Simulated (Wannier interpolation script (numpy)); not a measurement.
# How TaP turns charge current into spin current

TaP, hexagonal, space group P6̄m2 (No. 187), with a = 3.320 Å and c = 3.312 Å. The sum runs over 90 × 90 × 72 k-points of a Wannier model, built from a PBE run with spin–orbit coupling in Quantum ESPRESSO on 5 × 5 × 4 points, with Fermi occupations at 100 K. σ^z_xy is the flow along x of spin along z, driven by a field along y. Values are in (ħ/e) S/cm and double in the other common unit, ħ/2e. Here x lies along a and z along c.

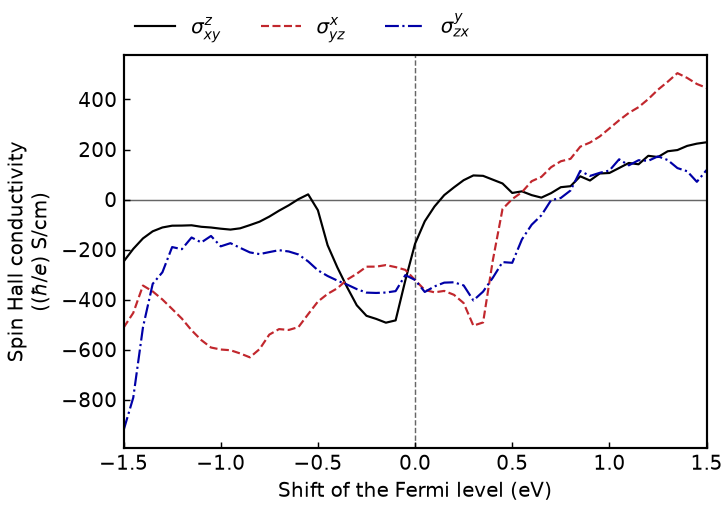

The component σ^z_xy of the neutral crystal, at zero shift, is −177 (ħ/e) S/cm. It is sensitive to the filling: within 0.1 eV to either side it ranges from −483 to −28 (ħ/e) S/cm. σ^z_xy changes sign at about −0.60, −0.55 and +0.15 eV. σ^z_xy lies farthest from zero at −0.15 eV, with −492 (ħ/e) S/cm. Other potentials or Wannier functions can move such values by a tenth or more. Small kinks in the curve can come from the finite mesh. The other components shown are σ^x_yz = −322 and σ^y_zx = −322 (ħ/e) S/cm at the Fermi level, so the response depends on how spin and current lie to the crystal axes. The shift moves the filling alone; the bands stay those of the pure crystal. This is the intrinsic part alone; skew scattering and side jump are left out. Whether TaP takes this structure at room conditions isn't tested here.

Values given without a source come from calculations.

Wall times in the study that this comes from, which may hold more runs than are used here (PBE, spin-orbit, TaP, 2 atoms, cutoff 666.7 eV), on shared hosts:

| program | run | k-mesh | hardware | wall time |
| --- | --- | --- | --- | --- |
| Quantum ESPRESSO's pw.x | SCF | 7×7×6 | 2 MPI ranks of Arm Neoverse V1 | 31 s |
| Quantum ESPRESSO's pw.x | states at fixed density | 5×5×4 | 2 MPI ranks of Arm Neoverse V1 | 2 min |
| Wannier interpolation script | sums over meshes up to 90×90×72 | 5×5×4 | 2 threads of Arm Neoverse V1 | 56 s |

Each time is that of one step. Some steps read the files of earlier runs, which need not all be listed here.
